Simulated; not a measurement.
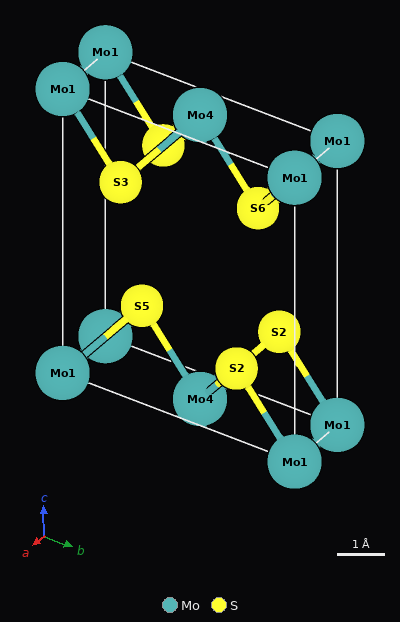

Fig. 1: The input geometry (ball-and-stick view of the reduced cell, seen slightly off an axis; atoms are numbered from 1 in the order of the input). Near neighbours in the crystal (not all of them lie inside the picture): Mo has 6 S at 2.39 Å; S has 3 Mo at 2.39 Å.

**MoS₂: single-point calculation (part 1 of 2)**

MoS₂ (6 atoms in the cell), computed with DFT PBEsol+U+J, scalar-relativistic, plane waves, PAW, U = 4 eV, J = 0.7 eV on Mo atom 1 d; U = 4 eV, J = 0.7 eV on Mo atom 4 d, spin-polarised.

The structure derives from an entry of the Crystallography Open Database. It belongs to a series of runs on one base structure; here: from atoms, default search. Figures and captions count atoms from 1; the log counts them from 0 in places.

Input file:
```yaml
crystal:
  lattice:
    - [1.58550029, 0.91538902, 6.11499825]
    - [-1.58550029, -0.91538902, 12.2299965]
    - [0.0, -3.66155608, 12.2299965]
  atoms:
    - { symbol: Mo, position: [0.0, 0.0, 0.0], spin: 2.0 }
    - { symbol: S, position: [0.75, 0.75, 0.0] }
    - { symbol: S, position: [0.25, 0.25, 0.0] }
    - { symbol: Mo, position: [0.0, 0.0, 0.5], spin: -2.0 }
    - { symbol: S, position: [0.75, 0.75, 0.5] }
    - { symbol: S, position: [0.25, 0.25, 0.5] }
basis:
  ecutwfc: 420
  ecutrho_ratio: 4
kpoints:
  mp_grid: { grid: [7, 7, 7] }
hamiltonian:
  xc: pbesol
  hubbard:
    sites:
      - { site: 0, l: d, u: 4.0, j: 0.7 }
      - { site: 3, l: d, u: 4.0, j: 0.7 }
scf:
  occupations: { method: gaussian, width: 0.05 }
output:
  forces: true
  stress: true
  eigenvalues: true
  populations: true
  hubbard: { sites: [{ site: 0, l: d }, { site: 3, l: d }] }
  write_density: true
  write_potential: true
  elf: true
  volumetric_format: npy
magnetization:
  spin_polarized: true
```

Launched with:
```bash
dft run input.yaml --threads 4 --pin off --max-ram 6144MiB --backend cpu --events-out ev --progress --plain --runs-dir out
```

Output:
```
basis.fft_grid_basis auto: the FFT boxes are laid along the combinations [[1, 0, 0], [-2, 1, 0], [0, -1, 1]] of the cell's own vectors, 6.383, 5.492 and 3.171 Å long. The dense box has 45×40×24 points. Along the cell's own vectors, as sized, it would have 45×90×90, 8.44 times as many. basis.fft_grid_basis: typed keeps the cell's own vectors: state it where this run's energies or levels are differenced outside the engine with another run's, or held beside a run that keeps those vectors. Those combinations have planes normal to reciprocal vector 3, as the cell's own vectors have. Each planar average written beside output.write_density, output.write_potential has a row for each plane of the box: 24. The volumetric files lie along those combinations, not along the cell's own vectors: a cube or XSF file states them, and fields.json those of NumPy files.
Mo: projections on atomic orbitals take those of the free atom [Ar 3d10] 4s2 4p6 4d5 5s1, of charge +0.00 (hamiltonian.pseudopotentials.projection_atoms); the dataset's partial waves leave at most 6.0e-6 of an orbital's norm unspanned inside its sphere
S: projections on atomic orbitals take those of the free atom [Ne] 3s2 3p4, of charge +0.00 (hamiltonian.pseudopotentials.projection_atoms); the dataset's partial waves leave at most 1.6e-7 of an orbital's norm unspanned inside its sphere
Engine: dft, aarch64-unknown-linux-gnu
Pseudopotentials: kind: paw
Pseudopotential: Mo, paw, valence charge 14, recommended cutoff 420 eV (normal), Mo.paw
Pseudopotential: S, paw, valence charge 6, recommended cutoff 420 eV (normal), S.paw
Functional definition: PBEsol
  exchange = pbesol_x
  correlation = pbesol_c
Crystal: 6 atoms, lattice volume = 106.500 Å³
Basis set: ecut = 420 eV, 2069 PW (Γ), FFT grids on a1, −2a1+a2, −a2+a3, exchange–correlation on 90×80×48 points (8 copies of the dense FFT grid, shifted against one another)
Bands: 34, of which v1, the nominal top of the filled ones, is band 26 counted from 1 (25 counted from 0)
Symmetry: 4 space group operations
Space group: P2/m (ITA 10), of the structure as read, at distance tolerance 4.7e-5 Å
Magnetic group: BNS 10.49 (UNI 56), of the structure as read, at distance tolerance 4.7e-5 Å
k-points: 100 of 343
Non-local potential: Mo, projectors of the file, l = 0: 3, l = 1: 2, l = 2: 2, l = 3: 1
Non-local potential: S, projectors of the file, l = 0: 2, l = 1: 2, l = 2: 2
PAW form: soft (Blöchl's): semilocal exchange-correlation on the pseudo side does not see the compensation charge
PAW frozen core: Mo, regenerated for the run's functional, and the local potential with it (the file was generated under x = pbe(κ = 0.804, μ = 0.2195149727645171), c = pbe(β = 0.06672455060314922))
PAW frozen core: S, regenerated for the run's functional, and the local potential with it (the file was generated under x = pbe(κ = 0.804, μ = 0.2195149727645171), c = pbe(β = 0.06672455060314922))
PAW one-centre angular grid: Mo, 590 points (default); XC on 64 Gauss nodes
PAW one-centre angular grid: S, 110 points (default); XC on 64 Gauss nodes
Initial density: superposition of atomic densities (chi_scale 0.1, normalization cell)
Starting moments: Σ|m| = 4 μB on 2 of 6 sites
Starting magnetic order: antiferromagnet; a translation exchanges its spin sublattices: spin-degenerate at every k-point
Initial wavefunctions: pseudopotential atomic-orbital guess
Functional: x = pbesol(κ = 0.804, μ = 0.12345679012345678), c = pbesol(β = 0.046)
SCF iter   1: F=—  HF=-13332.519253 eV  |F-HF|=—  |Δ(HF+E_count)|=         —  Δρ=5.59e-2 (↑5.59e-2 ↓5.59e-2)  dr2=1.23e1  dr2_m=1.25e0  M=0.000 μB ∫|m|=2.758 μB  β_m=0.30  ethr=3.10e-3  ⟨swp⟩=6.7  Hψ=15219  notcnv=0
preconditioner: auto → Kerker (q_TF=auto, 2.421 Å⁻¹)  [metal: Δε(μ)=0.020 eV  Ē_g=9.080 eV  σ=0.050 eV  W_gap=0.22  n_scr=30 (ndim 8)  ℏωp=21.6 eV  f_vac=0.002  D(μ)=2.90/eV (n_scr^D=14)]
spin=Collinear: Kerker preconditioning applied to the charge; magnetization (m = ρ↑ − ρ↓) channel mixes plain (no charge-response kernel on spin).
SCF iter   2: F=—  HF=-13330.813511 eV  |F-HF|=—  |Δ(HF+E_count)|=    1.71e0  Δρ=3.43e-2 (↑3.43e-2 ↓3.43e-2)  dr2=3.07e0  dr2_m=5.88e-1  M=0.000 μB ∫|m|=2.763 μB  β_m=0.30  ethr=3.10e-3  ⟨swp⟩=3.3  Hψ=7277  notcnv=0  defer=175
SCF iter   3: F=—  HF=-13330.389282 eV  |F-HF|=—  |Δ(HF+E_count)|=   4.24e-1  Δρ=1.87e-2 (↑1.87e-2 ↓1.87e-2)  dr2=6.67e-1  dr2_m=2.57e-1  M=0.000 μB ∫|m|=2.828 μB  β_m=0.30  ethr=3.10e-3  ⟨swp⟩=3.1  Hψ=6231  notcnv=0  defer=175
SCF iter   4: F=—  HF=-13330.709814 eV  |F-HF|=—  |Δ(HF+E_count)|=   3.21e-1  Δρ=1.96e-2 (↑1.96e-2 ↓1.96e-2)  dr2=1.41e0  dr2_m=1.88e-1  M=0.000 μB ∫|m|=2.669 μB  β_m=0.30  ethr=1.28e-3  ⟨swp⟩=3.4  Hψ=7526  notcnv=0  defer=182
SCF iter   5: F=—  HF=-13330.551324 eV  |F-HF|=—  |Δ(HF+E_count)|=   1.58e-1  Δρ=9.98e-3 (↑9.98e-3 ↓9.98e-3)  dr2=1.65e-1  dr2_m=8.23e-2  M=0.000 μB ∫|m|=2.736 μB  β_m=1.00  ethr=1.28e-3  ⟨swp⟩=3.0  Hψ=6390  notcnv=0  defer=182
SCF iter   6: F=—  HF=-13330.625814 eV  |F-HF|=—  |Δ(HF+E_count)|=   7.45e-2  Δρ=2.34e-3 (↑2.34e-3 ↓2.34e-3)  dr2=1.60e-2  dr2_m=2.86e-3  M=0.000 μB ∫|m|=2.661 μB  β_m=0.30  ethr=3.17e-4  ⟨swp⟩=3.0  Hψ=6686  notcnv=0  defer=195
SCF iter   7: F=—  HF=-13330.657601 eV  |F-HF|=—  |Δ(HF+E_count)|=   3.18e-2  Δρ=1.77e-3 (↑1.77e-3 ↓1.77e-3)  dr2=1.03e-3  dr2_m=2.70e-3  M=0.000 μB ∫|m|=2.645 μB  β_m=0.30  ethr=3.08e-5  ⟨swp⟩=2.2  Hψ=5439  notcnv=0  defer=199
Mixer restart at iter 7: flushing history
spin-set hold released at iteration 7 (site moments contracting): the magnetisation degrees of freedom join the quasi-Newton model from the next iteration; the mixer history was flushed
SCF iter   8: F=—  HF=-13330.681281 eV  |F-HF|=—  |Δ(HF+E_count)|=   2.37e-2  Δρ=1.71e-3 (↑1.71e-3 ↓1.71e-3)  dr2=1.25e-3  dr2_m=2.61e-3  M=0.000 μB ∫|m|=2.625 μB  β_m=0.56  ethr=1.98e-6  ⟨swp⟩=2.5  Hψ=5253  notcnv=0  defer=199
SCF iter   9: F=—  HF=-13330.728520 eV  |F-HF|=—  |Δ(HF+E_count)|=   4.72e-2  Δρ=1.03e-3 (↑1.03e-3 ↓1.03e-3)  dr2=4.93e-4  dr2_m=9.39e-4  M=0.000 μB ∫|m|=2.558 μB  β_m=0.80  ethr=1.98e-6  ⟨swp⟩=3.1  Hψ=7975  notcnv=0  defer=199
SCF iter  10: F=—  HF=-13330.733392 eV  |F-HF|=—  |Δ(HF+E_count)|=   4.87e-3  Δρ=4.70e-4 (↑4.70e-4 ↓4.70e-4)  dr2=1.60e-4  dr2_m=1.91e-4  M=0.000 μB ∫|m|=2.547 μB  β_m=0.90  ethr=9.48e-7  ⟨swp⟩=2.6  Hψ=6215  notcnv=0  defer=197
SCF iter  11: F=—  HF=-13330.734410 eV  |F-HF|=—  |Δ(HF+E_count)|=   1.02e-3  Δρ=1.40e-4 (↑1.40e-4 ↓1.40e-4)  dr2=6.95e-6  dr2_m=1.56e-5  M=0.000 μB ∫|m|=2.546 μB  β_m=0.95  ethr=3.07e-7  ⟨swp⟩=2.2  Hψ=5877  notcnv=0  defer=196
SCF iter  12: F=—  HF=-13330.734503 eV  |F-HF|=—  |Δ(HF+E_count)|=   9.25e-5  Δρ=5.46e-5 (↑5.46e-5 ↓5.46e-5)  dr2=1.51e-6  dr2_m=2.35e-6  M=0.000 μB ∫|m|=2.550 μB  β_m=0.98  ethr=1.34e-8  ⟨swp⟩=2.4  Hψ=6080  notcnv=0  defer=199
SCF iter  13: F=—  HF=-13330.734518 eV  |F-HF|=—  |Δ(HF+E_count)|=   1.53e-5  Δρ=2.34e-5 (↑2.34e-5 ↓2.34e-5)  dr2=3.91e-7  dr2_m=4.27e-7  M=0.000 μB ∫|m|=2.553 μB  β_m=0.99  ethr=2.89e-9  ⟨swp⟩=2.8  Hψ=5944  notcnv=0  defer=199
SCF iter  14: F=—  HF=-13330.734523 eV  |F-HF|=—  |Δ(HF+E_count)|=   5.03e-6  Δρ=9.15e-6 (↑9.15e-6 ↓9.15e-6)  dr2=1.45e-8  dr2_m=7.39e-8  M=0.000 μB ∫|m|=2.554 μB  β_m=0.99  ethr=1.92e-10  ⟨swp⟩=14.2  Hψ=26849  notcnv=0
iter 15 did not close the SCF: its close was put off for a magnetic moment that had not settled (scf_convergence_deferred on its scf_iter line)
SCF iter  15: F=-13330.734524 eV  HF=-13330.734524 eV  |F-HF|=3.66e-10  |Δ(HF+E_count)|=   6.80e-7  Δρ=2.67e-6 (↑2.67e-6 ↓2.67e-6)  dr2=1.79e-8  dr2_m=4.86e-9  M=0.000 μB ∫|m|=2.553 μB  β_m=1.00  ethr=2.79e-11  ⟨swp⟩=9.7  Hψ=22260  notcnv=0
SCF iter  16: F=-13330.734524 eV  HF=-13330.734524 eV  |F-HF|=1.64e-11  |Δ(HF+E_count)|=   3.14e-8  Δρ=8.17e-7 (↑8.17e-7 ↓8.17e-7)  dr2=2.66e-9  dr2_m=4.52e-10  M=0.000 μB ∫|m|=2.553 μB  ethr=2.79e-11  ⟨swp⟩=5.9  Hψ=19361  notcnv=0
SCF 1 converged in 16 iterations: F = -13330.734524 eV  dr2 = 2.66e-9
  greatest PAW one-centre occupation: 0.999 electrons in one spin orbital (limit 2), on the Mo atom at site 3 (counted from 0), in its partial waves of l = 0
```

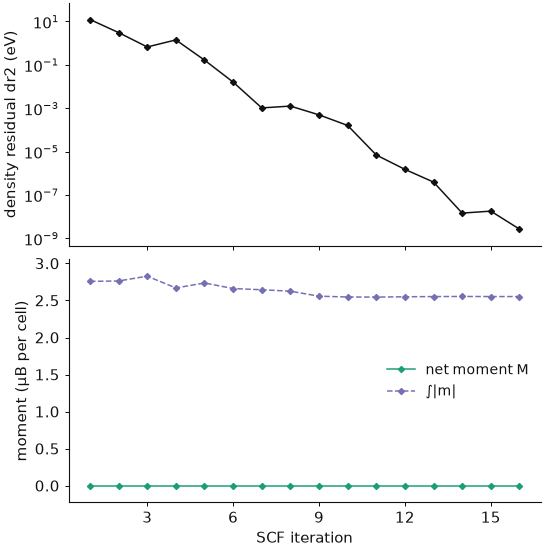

Fig. 2: Convergence of the self-consistent field: density residual dr2 and magnetic moment against the SCF iteration. The residual comes down, with one marked jump up, by a factor of about 2, at step 4. The net moment stays at 0.0 μB per cell.

```
SCF converged after 16 iterations
Magnetization: 0.0000 μB (26.0000 up, 26.0000 down)
Absolute magnetization: 2.5531 μB (∫|ρ↑−ρ↓|, with the PAW one-centre terms)
Spin contamination: 1.0838 ħ² per cell (⟨S²⟩ above its minimum at these occupations)
Per-site moments (μB) at R_I (Å): [(0.8499413633418244, 0.9838642515954285), (-0.018627174919898345, 0.9838642515954288), (-0.0186271749198984, 0.9838642515954285), (-0.8499413633418244, 0.9838642515954285), (0.018627174919898366, 0.9838642515954288), (0.01862717491989839, 0.9838642515954285)]
Free energy (F): -13330.734524 eV
Harris-Foulkes:  -13330.734524 eV  (|F-HF|=1.64e-11)
Internal energy: -13330.731824 eV  (E = F + TS)
E sigma→0 (E₀):  -13330.733174 eV
Entropy (-TS):   -0.002699 eV (-0.450 meV/atom)
Fermi energy:    10.780112 eV
--- Per-component energies (eV) ---
  E_band       = -313.522325
  E_kinetic    = 1317.778228
  E_local      = -3964.493382  (includes V_loc(G=0)·N_el)
  E_nonlocal   = 405.496172
  E_hartree    = 1525.919065
  E_xc         = -752.208455
  E_vxc        = -810.234147  (∫ρ·V_xc dr)
  E_hubbard    = 6.992725  (on-site DFT+U / exact-exchange correction)
  E_vhub       = -2.999888  (the Hubbard potential's part of the band-sum identity)
  E_paw        = -8625.002527  (= ΣΔE_a)
  E_vpaw       = -310.905473  (= ΣTr[D̂ρ^β])
  E_aug_tail   = 0.000072  (compensation charges beyond the density's cutoff)
  E_ewald      = -3245.880119
  E_core_change = 0.666396  (= ΣΔE_core)
  E_smearing   = -0.002699  (= −TS)
  E_closure    = 0.000000  (closes the sum)
  Σ components = -13330.734524   (vs F -13330.734524, Δ=0.00e0)
--- DFT+U+J on-site energies (Liechtenstein; fll double counting; per corrected site; eV) ---
  site 0 (l=d): U=4.0000  J=0.7000  Tr N=5.1471  E_int=43.103432  E_dc=39.607069  E_U=3.496363
  site 3 (l=d): U=4.0000  J=0.7000  Tr N=5.1471  E_int=43.103432  E_dc=39.607069  E_U=3.496363
```

Timing: the run behind this (6 atoms in its input) took 20 s of wall time on 4 threads of Arm Neoverse V1, with a peak memory of 0.93 GiB. The host was shared, and the program was a development build.
